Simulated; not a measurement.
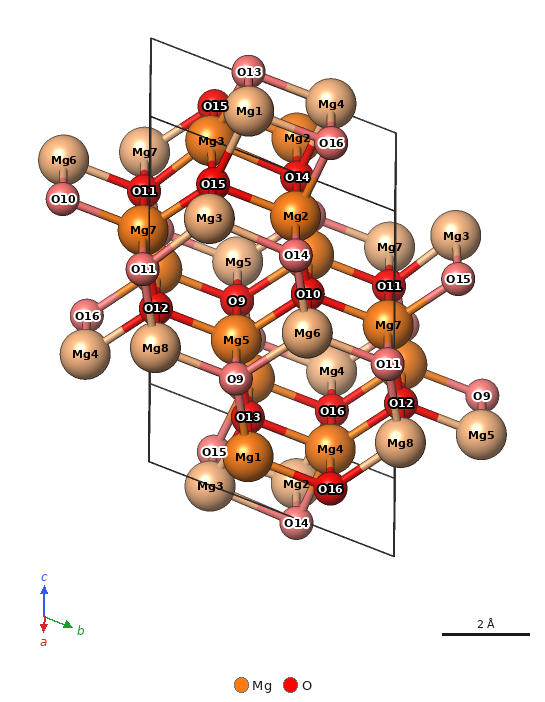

*The structure (ball-and-stick view of the cell of the calculation, seen at an oblique angle; neighbours outside the cell are drawn fainter; atoms are numbered from 1 in the order of the input).*

Near neighbours in the crystal (not all of them lie inside the picture): Mg has 5 O at 1.99 to 2.18 Å; O has 5 Mg at 1.99 to 2.18 Å.

# Single-point calculation, with input and output: MgO

The run: single-point calculation of MgO (P1, 16 atoms in the cell). Method and program: DFT PBE, scalar-relativistic, plane waves, PAW, no spin polarisation.

The structure derives from a Materials Project entry. Figures and captions count atoms from 1; the log counts them from 0 in places.

## The input
```yaml
crystal:
  lattice:
    - [0.0, 0.0, 4.15478268]
    - [-6.12911966, 0.0, 0.0]
    - [3.06455983, -7.19588289, -2.07739134]
  atoms:
    - { symbol: Mg, position: [0.07077674, 0.40449992, 0.14155348] }
    - { symbol: Mg, position: [0.92922326, 0.59550008, 0.85844652] }
    - { symbol: Mg, position: [0.4135387664, 0.2463604121, 0.8645642448] }
    - { symbol: Mg, position: [0.57077674, 0.73705356, 0.14155348] }
    - { symbol: Mg, position: [0.69007739, 0.35378801, 0.38015478] }
    - { symbol: Mg, position: [0.30992261, 0.64621199, 0.61984523] }
    - { symbol: Mg, position: [0.80992262, 0.97363324, 0.61984523] }
    - { symbol: Mg, position: [0.19007738, 0.02636676, 0.38015476] }
    - { symbol: O, position: [0.19016132, 0.35466462, 0.38032264] }
    - { symbol: O, position: [0.80983868, 0.64533538, 0.61967736] }
    - { symbol: O, position: [0.30983868, 0.97434198, 0.61967736] }
    - { symbol: O, position: [0.69016132, 0.02565802, 0.38032264] }
    - { symbol: O, position: [0.57076556, 0.40068755, 0.14153112] }
    - { symbol: O, position: [0.42923444, 0.59931245, 0.85846888] }
    - { symbol: O, position: [0.92923444, 0.25915643, 0.85846888] }
    - { symbol: O, position: [0.07076556, 0.74084357, 0.14153112] }
basis:
  ecutwfc: 500
  fft_grid_basis: typed
kpoints:
  mp_grid: { grid: [6, 6, 6] }
hamiltonian:
  xc: pbe
scf:
  occupations: { method: gaussian, width: 0.05 }
output:
  forces: true
  stress: true
  eigenvalues: true
  bader: true
  write_density: true
  volumetric_format: npy
```

Launched with:
```bash
dft run input.yaml --threads 4 --pin off --max-ram 8192MiB --backend cpu --events-out ev --progress --plain --runs-dir out
```

## Log
```
Engine: dft, x86_64-unknown-linux-gnu
Pseudopotentials: kind: paw
Pseudopotential: Mg, paw, valence charge 10, recommended cutoff 420 eV (normal), Mg.paw
Pseudopotential: O, paw, valence charge 6, recommended cutoff 420 eV (normal), O.paw
Functional definition: PBE
  parameter kappa = 0.804
  parameter beta = 0.06672455060314922
  exchange = pbe_x(kappa = kappa, mu = beta*pi^2/3)
  correlation = pbe_c(beta = beta)
Crystal: 16 atoms, lattice volume = 183.244 Å³
Basis set: ecut = 500 eV, 4671 PW (Γ), exchange–correlation on 64×90×120 points (8 copies of the dense FFT grid, shifted against one another)
Bands: 80, of which v1, the nominal top of the filled ones, is band 64 counted from 1 (63 counted from 0)
Symmetry: 1 space group operations
Space group: P1 (ITA 1), of the structure as read, at distance tolerance 5.7e-5 Å
k-points: 112 of 216 (time reversal used)
Non-local potential: Mg, projectors of the file, l = 0: 3, l = 1: 2, l = 2: 1
Non-local potential: O, projectors of the file, l = 0: 2, l = 1: 2, l = 2: 1
PAW form: soft (Blöchl's): semilocal exchange-correlation on the pseudo side does not see the compensation charge
PAW one-centre angular grid: Mg, 110 points (default); XC on 64 Gauss nodes
PAW one-centre angular grid: O, 110 points (default); XC on 64 Gauss nodes
Initial density: superposition of atomic densities (neutral atoms: chi_scale 0, normalization atom), corrected by the library's trained network
Initial wavefunctions: pseudopotential atomic-orbital guess
Functional: x = pbe(κ = 0.804, μ = 0.2195149727645171), c = pbe(β = 0.06672455060314922)
SCF iter   1: F=—  HF=-19951.806472 eV  |F-HF|=—  |Δ(HF+E_count)|=         —  Δρ=1.73e-3  dr2=3.81e-3  ethr=1.77e-3  ⟨swp⟩=6.2  Hψ=36902  notcnv=0  defer=447
preconditioner: auto → Resta (q_TF=auto, 2.570 Å⁻¹)  ε∞=3.2  [insulator: Δε(μ)=3.113 eV  Ē_g=14.732 eV  σ=0.050 eV  W_gap=1.00  n_scr=50 (ndim 8)  ℏωp=21.9 eV  f_vac=0.108  D(μ)=0.00/eV (n_scr^D=0)  ε∞_Penn≈3.2]
SCF iter   2: F=—  HF=-19951.806916 eV  |F-HF|=—  |Δ(HF+E_count)|=   4.44e-4  Δρ=9.35e-4  dr2=1.43e-3  ethr=2.98e-6  ⟨swp⟩=2.4  Hψ=14114  notcnv=0  defer=779
SCF iter   3: F=—  HF=-19951.807796 eV  |F-HF|=—  |Δ(HF+E_count)|=   8.80e-4  Δρ=3.40e-4  dr2=2.51e-4  ethr=1.12e-6  ⟨swp⟩=2.0  Hψ=11277  notcnv=0  defer=144
automatic band count: iteration 3 solves 74 bands in place of 80: the levels show a gap, and the empty bands left out lie too high to hold charge; the band table lists the bands solved (type scf.n_extra_bands for more)
SCF iter   4: F=—  HF=-19951.807857 eV  |F-HF|=—  |Δ(HF+E_count)|=   6.15e-5  Δρ=1.43e-4  dr2=4.34e-5  ethr=1.96e-7  ⟨swp⟩=2.0  Hψ=11466  notcnv=0  defer=144
SCF iter   5: F=—  HF=-19951.808015 eV  |F-HF|=—  |Δ(HF+E_count)|=   1.58e-4  Δρ=5.16e-5  dr2=5.43e-6  ethr=3.39e-8  ⟨swp⟩=2.0  Hψ=11436  notcnv=0  defer=144
SCF iter   6: F=—  HF=-19951.808021 eV  |F-HF|=—  |Δ(HF+E_count)|=   5.92e-6  Δρ=2.42e-5  dr2=9.91e-7  ethr=4.24e-9  ⟨swp⟩=2.0  Hψ=11353  notcnv=0  defer=144
SCF iter   7: F=—  HF=-19951.808022 eV  |F-HF|=—  |Δ(HF+E_count)|=   4.44e-7  Δρ=9.97e-6  dr2=1.58e-7  ethr=7.74e-10  ⟨swp⟩=2.0  Hψ=11245  notcnv=0  defer=144
SCF iter   8: F=-19951.808022 eV  HF=-19951.808022 eV  |F-HF|=2.67e-9  |Δ(HF+E_count)|=   1.34e-7  Δρ=3.24e-6  dr2=1.56e-8  ethr=7.81e-11  ⟨swp⟩=10.0  Hψ=33021  notcnv=0
SCF 1 converged in 8 iterations: F = -19951.808022 eV  dr2 = 1.56e-8
  greatest PAW one-centre occupation: 1.000 electrons in one spin orbital (limit 2), on the Mg atom at site 5 (counted from 0), in its partial waves of l = 0
SCF converged after 8 iterations
Free energy (F): -19951.808022 eV
Harris-Foulkes:  -19951.808022 eV  (|F-HF|=2.67e-9)
Internal energy: -19951.808022 eV  (E = F + TS)
E sigma→0 (E₀):  -19951.808022 eV
Fermi energy:    7.327197 eV
--- Per-component energies (eV) ---
  E_band       = -2638.287691
  E_kinetic    = 2040.293154
  E_local      = -15522.680734  (includes V_loc(G=0)·N_el)
  E_nonlocal   = 1144.707114
  E_hartree    = 5636.688814
  E_xc         = -839.067808
  E_vxc        = -1074.796545  (∫ρ·V_xc dr)
  E_paw        = -3600.231410  (= ΣΔE_a)
  E_vpaw       = -499.199546  (= ΣTr[D̂ρ^β])
  E_aug_tail   = 0.008185  (compensation charges beyond the density's cutoff)
  E_ewald      = -8811.525336
  E_smearing   = -0.000000  (= −TS)
  E_closure    = 0.000000  (closes the sum)
  Σ components = -19951.808022   (vs F -19951.808022, Δ=0.00e0)
--- Forces (eV/Å), atoms counted from 1 ---
  atom   1  Mg    -0.08680984    -0.07617910    -0.13590840
  atom   2  Mg     0.13975892     0.03212467    -0.09446107
  atom   3  Mg    -0.81316520     0.23240692     0.82612518
  atom   4  Mg     0.00750870     0.16564963     0.01617575
  atom   5  Mg    -0.00287576    -0.04103953    -0.00172263
  atom   6  Mg     0.16152043    -0.07254026     0.00528555
  atom   7  Mg    -0.06557495     0.05677347    -0.13996523
  atom   8  Mg     0.00524307     0.00327014     0.00252605
  atom   9  O     -0.01404677     0.07977982    -0.00397500
  atom  10  O     -0.06421054     0.04082420    -0.00073449
  atom  11  O      0.14172484    -0.00085228    -0.04910556
  atom  12  O      0.00465989     0.01010660    -0.00046454
  atom  13  O      0.23957167    -0.17548657    -0.05281722
  atom  14  O      0.02373180    -0.05977479    -0.05797821
  atom  15  O      0.38827961    -0.10940929    -0.31703271
  atom  16  O     -0.06532344    -0.08566809     0.00405810
  max |Σ_I F_I| component: 1.45e-5 eV/Å
--- Stress (GPa, compression-positive) ---
        3.233166       0.063107       0.136239
        0.063109       4.617868       0.005240
        0.136239       0.005240       5.103631
  P = ⅓ Tr σ = 4.3182 GPa (43.182 kbar)
--- Band table (eV; the first three rows and the last of 112) ---
  k-point 0: bands = ["-66.6976", "-66.6665", "-66.5801", "-66.5133", "-66.4358", "-66.4296", "-66.4198", "-66.3680", "-33.5223", "-33.4796", "-33.4451", "-33.4312", "-33.4076", "-33.3982", "-33.3926", "-33.3277", "-33.3243", "-33.3131", "-33.2534", "-33.2473", "-33.2139", "-33.2082", "-33.2040", "-33.2004", "-33.1996", "-33.1863", "-33.1841", "-33.1795", "-33.1637", "-33.1368", "-33.1303", "-33.1175", "-11.1439", "-10.4813", "-10.4179", "-10.3264", "-10.1660", "-9.9143", "-9.8037", "-9.6643", "2.2636", "2.3077", "2.4913", "2.5704", "2.5846", "3.3444", "3.4557", "3.4642", "3.5483", "3.5884", "3.6974", "3.9671", "4.1147", "4.1238", "4.3096", "4.3957", "4.4929", "4.6296", "4.8762", "4.9942", "5.1834", "5.2684", "5.3111", "5.7611", "8.8933", "12.1165", "12.7988", "13.1555", "14.9417", "15.0320", "15.4591", "15.5043", "15.6132", "15.8436"]
  k-point 1: bands = ["-66.6976", "-66.6665", "-66.5801", "-66.5133", "-66.4358", "-66.4296", "-66.4198", "-66.3680", "-33.5223", "-33.4796", "-33.4451", "-33.4313", "-33.4076", "-33.3982", "-33.3926", "-33.3277", "-33.3243", "-33.3130", "-33.2533", "-33.2472", "-33.2138", "-33.2082", "-33.2040", "-33.2005", "-33.1996", "-33.1863", "-33.1841", "-33.1795", "-33.1637", "-33.1368", "-33.1303", "-33.1175", "-11.1183", "-10.6117", "-10.3575", "-10.3026", "-10.1235", "-9.9226", "-9.8162", "-9.6649", "2.2601", "2.2890", "2.3497", "2.6139", "2.7768", "3.3123", "3.4166", "3.4887", "3.5146", "3.7036", "3.7673", "3.9183", "3.9688", "4.1170", "4.2439", "4.3229", "4.5222", "4.8551", "4.9018", "4.9940", "5.1037", "5.1955", "5.3276", "5.7174", "9.0922", "11.7800", "12.8514", "13.3050", "14.7149", "15.0262", "15.4118", "15.4203", "15.5983", "15.7188"]
  k-point 2: bands = ["-66.6976", "-66.6665", "-66.5801", "-66.5133", "-66.4358", "-66.4296", "-66.4198", "-66.3680", "-33.5223", "-33.4796", "-33.4452", "-33.4313", "-33.4076", "-33.3982", "-33.3926", "-33.3277", "-33.3243", "-33.3130", "-33.2532", "-33.2472", "-33.2138", "-33.2082", "-33.2041", "-33.2006", "-33.1996", "-33.1862", "-33.1842", "-33.1795", "-33.1637", "-33.1368", "-33.1303", "-33.1175", "-11.0455", "-10.7692", "-10.3959", "-10.1948", "-10.0544", "-9.9405", "-9.8504", "-9.6660", "2.2088", "2.2401", "2.3141", "2.6676", "3.0576", "3.2441", "3.4132", "3.4809", "3.5817", "3.6864", "3.7565", "3.8637", "3.9808", "4.0027", "4.1251", "4.3371", "4.6241", "4.7981", "4.9451", "4.9949", "5.1349", "5.1871", "5.3332", "5.5910", "9.5829", "11.1531", "12.8885", "13.5388", "14.4338", "14.8909", "15.1772", "15.2887", "15.4865", "16.1778"]
  k-point 111: bands = ["-66.6974", "-66.6666", "-66.5800", "-66.5133", "-66.4354", "-66.4291", "-66.4206", "-66.3681", "-33.5221", "-33.4819", "-33.4486", "-33.4432", "-33.4062", "-33.3974", "-33.3866", "-33.3346", "-33.3195", "-33.3173", "-33.2542", "-33.2492", "-33.2185", "-33.2138", "-33.2077", "-33.2042", "-33.1988", "-33.1960", "-33.1784", "-33.1686", "-33.1612", "-33.1325", "-33.1273", "-33.1168", "-10.3394", "-10.2997", "-10.2704", "-10.2526", "-10.2214", "-10.1991", "-9.9958", "-9.8363", "1.8225", "1.8415", "2.1221", "2.1292", "2.3532", "2.4086", "2.6571", "2.7167", "3.9447", "3.9588", "4.1515", "4.1901", "4.3555", "4.3833", "4.4115", "4.4818", "4.7611", "4.8183", "4.8914", "4.9339", "5.1052", "5.1903", "5.3004", "5.3119", "11.6150", "11.7222", "12.9424", "12.9919", "13.0605", "13.1272", "14.1145", "14.1526", "15.8591", "15.9089"]
--- Bader charges: 16 sites ---
  site symbol  charge [e]  shift [e]
     0     Mg      1.7083     0.0050
     1     Mg      1.7108     0.0050
     2     Mg      1.7096     0.0050
     3     Mg      1.7095     0.0050
     4     Mg      1.7103     0.0055
     5     Mg      1.7096     0.0055
     6     Mg      1.7098     0.0055
     7     Mg      1.7109     0.0055
     8      O     -1.7112     0.0054
     9      O     -1.7120     0.0054
    10      O     -1.7125     0.0055
    11      O     -1.7112     0.0054
    12      O     -1.7103     0.0054
    13      O     -1.7047     0.0047
    14      O     -1.7081     0.0052
    15      O     -1.7087     0.0051
  estimated error of the sums over rays = 4.1e-4 e
```

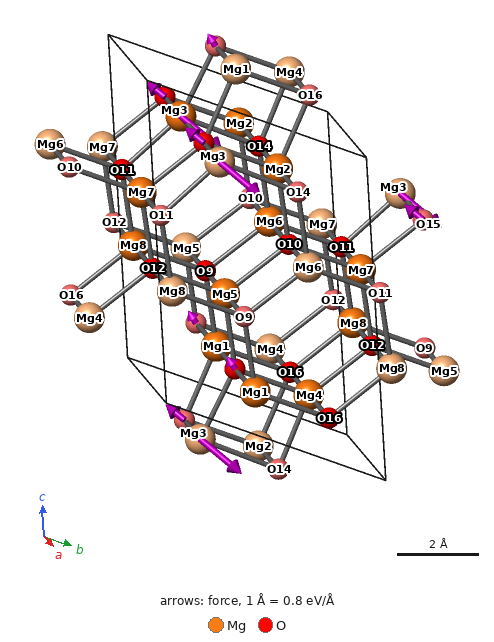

*Forces on the atoms as pink arrows (ball-and-stick view of the cell of the calculation, seen slightly off an axis; neighbours outside the cell are drawn fainter; atoms are numbered from 1 in the order of the input); the smallest are left out.*

The largest act on Mg3 (1.18 eV/Å); O15 (0.51 eV/Å). The geometry is not a stationary point of this energy.

## Key numbers

```json
{"quantity": "outcome", "value": "converged"}
{"quantity": "space group (tolerance 0.01 Å)", "value": "P1 (1)"}
{"quantity": "electrons treated", "value": "128"}
{"quantity": "free energy", "value": "−19951.8080 eV"}
{"quantity": "Fermi energy", "value": "7.327 eV"}
{"quantity": "gap on the k-point mesh", "value": "3.13 eV"}
{"quantity": "pressure", "value": "4.32 GPa"}
{"quantity": "largest force (length of the vector)", "value": "1.182 eV/Å"}
{"quantity": "hardware", "value": "4 threads of Intel Xeon (Granite Rapids), 32 GiB of memory available, shared host"}
{"quantity": "wall time", "value": "47 s (CPU time 3.1 min)"}
{"quantity": "peak memory", "value": "1.6 GiB"}
```
